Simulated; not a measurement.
# Ti: the cost of one run

Method: DFT LDA, scalar-relativistic, plane waves, PAW.

2 further runs of the same task are left out: 2 set aside as unsound or not needed.

### Step 1. The structure to begin with

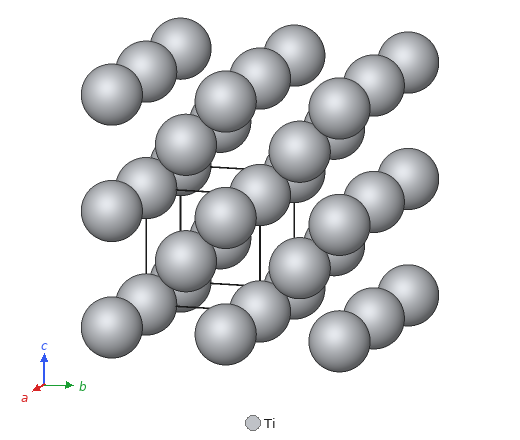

The starting structure, seen slightly off an axis (titanium light grey). 2×2×2 cells are drawn. Atoms on the faces are drawn again on the opposite ones. The cell drawn here is the conventional one.

As a file:

```
CELL_PARAMETERS angstrom
-1.58701 1.58701 1.58701
1.58701 -1.58701 1.58701
1.58701 1.58701 -1.58701
ATOMIC_POSITIONS crystal
Ti 0.00000 0.00000 0.00000
```

It is the result of an earlier relaxation at this level (volume 15.99 Å³/atom; gap on the mesh: none (metal)).

### Step 2. Relaxing at 5 GPa

What is minimised here is the enthalpy; the energy can go up as the cell is squeezed.

input.yaml

```yaml
crystal:
  lattice:
    - [-1.5870104124, 1.5870104124, 1.5870104124]
    - [1.5870104124, -1.5870104124, 1.5870104124]
    - [1.5870104124, 1.5870104124, -1.5870104124]
  atoms:
    - { symbol: Ti, position: [0.0, 0.0, 0.0] }
basis:
  ecutwfc: 420
kpoints:
  mp_grid: { grid: [20, 20, 20] }
hamiltonian:
  xc: lda
scf:
  occupations: { method: fermi_dirac, width: 0.15 }
output:
  forces: true
  stress: true
  eigenvalues: true
  write_density: true
  write_potential: true
  elf: true
  volumetric_format: npy
relax:
  adjacent_minimum: "off"
  f_tol: 0.001
  max_steps: 60
  cell: { stress_tol: 0.02, p_target: 5.0 }
```

The run is started by

```sh
$ dft run input.yaml --threads 1 --pin off --max-ram 3072MiB --backend cpu --events-out ev --progress --plain --runs-dir out
```

**Question.** How long does this run take on 1 thread of AMD EPYC 9R45 (Zen 5), shared host, and how much memory does it need?

About 7 s, with a peak of 0.41 GiB.
